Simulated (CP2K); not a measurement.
System: RbAu, space group Pm-3m (No. 221).

Structure:
```
Au Rb
1.0
     4.09800    0.00000    0.00000
     0.00000    4.09800    0.00000
     0.00000    0.00000    4.09800
Au Rb
1 1
Direct
  0.00000 0.00000 0.00000
  0.50000 0.50000 0.50000
```

How it was computed, with CP2K 2026.2: DFT in Gaussian orbitals with a plane-wave density, no spin polarisation; energies at scaled volumes of the given cell, shape and fractions fixed, counted from the fit's minimum, third-order Birch-Murnaghan fit. Level: PBEsol.

```json
{"setting": "k mesh", "value": "7×7×7"}
{"setting": "occupations", "value": "Fermi–Dirac"}
{"setting": "smearing width", "value": "0.05 eV"}
{"setting": "potentials", "value": "GTH PBE with UZH TZVP basis"}
{"setting": "density cutoff", "value": "6803 eV"}
{"setting": "program settings", "value": "ngrids 4, basis sets Au TZVP-MOLOPT-PBE-GTH-q11, basis sets Rb TZVP-MOLOPT-PBE-GTH-q9, cutoff ry 500 Ry, rel cutoff ry 60 Ry"}
```

Predict the energy and pressure against volume. The volume takes the values 32.35, 33.03, 33.72, 34.41, 35.10, 35.79, 36.47 Å³/atom.

A third-order Birch–Murnaghan fit gives V0 = 33.40 Å³/atom, B0 = 15.7 GPa and B′ = 5.0. The energy is 1.75 meV/atom at volume 32.35 Å³/atom and 11.65 meV/atom at 36.47 Å³/atom; the lowest computed point is at volume 33.72 Å³/atom (0.14 meV/atom), in a single well. The pressure falls from 0.56 GPa at volume 32.35 Å³/atom to −1.12 GPa at 36.47 Å³/atom, and changes sign near 33.41 Å³/atom.

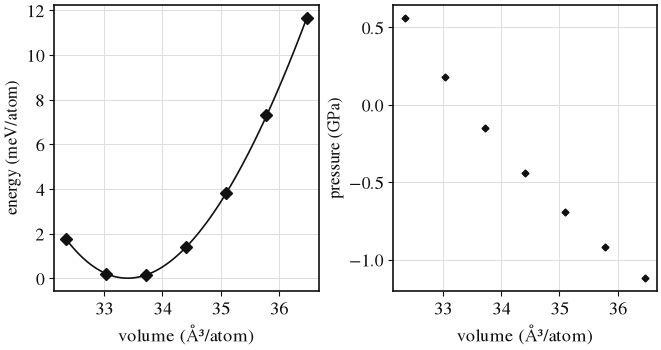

Note: spin-orbit coupling left out, heavy elements.

Time and hardware: the PBEsol equation of state behind this (2 atoms in its input) took 4 min of wall time on one thread of Intel Xeon 6975P-C (Granite Rapids). The host was shared with other jobs, which can slow a run.
